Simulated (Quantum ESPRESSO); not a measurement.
# Which axis? Three views of ZrGeTe

ZrGeTe in the tetragonal space group P4/nmm, a = 3.902 Å and c = 8.665 Å. Cell and atoms were relaxed with PBE in Quantum ESPRESSO.

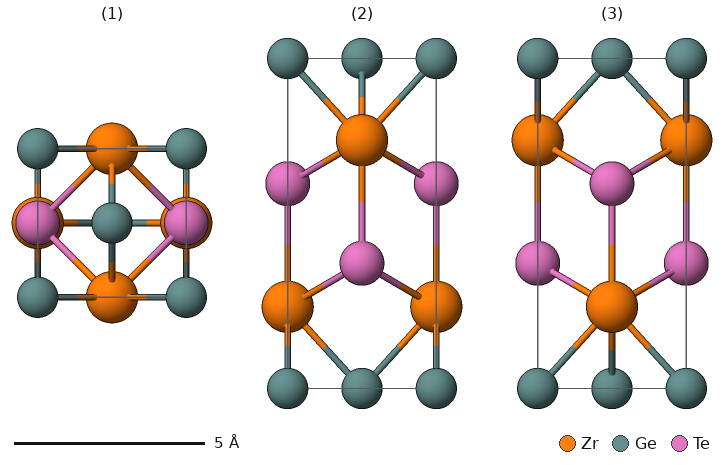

**Which panel looks down c?** Panel (1). Down c the outline of a tetragonal cell is a square, 3.90 Å on a side. The other two show rectangles of 3.90 by 8.67 Å.

Atoms that lie behind one another merge in such a view: the 18 balls drawn show at 12 places down a, 12 places down b and 9 places down c.

Measured cost: 5.1 min on 4 MPI ranks of Arm Neoverse V2, shared host (Quantum ESPRESSO's pw.x, cell relaxation, PBE, ZrGeTe, 6 atoms, k-mesh 6×6×4, cutoff 612.3 eV).

[This study's Quantum ESPRESSO runs used version 7.5.]
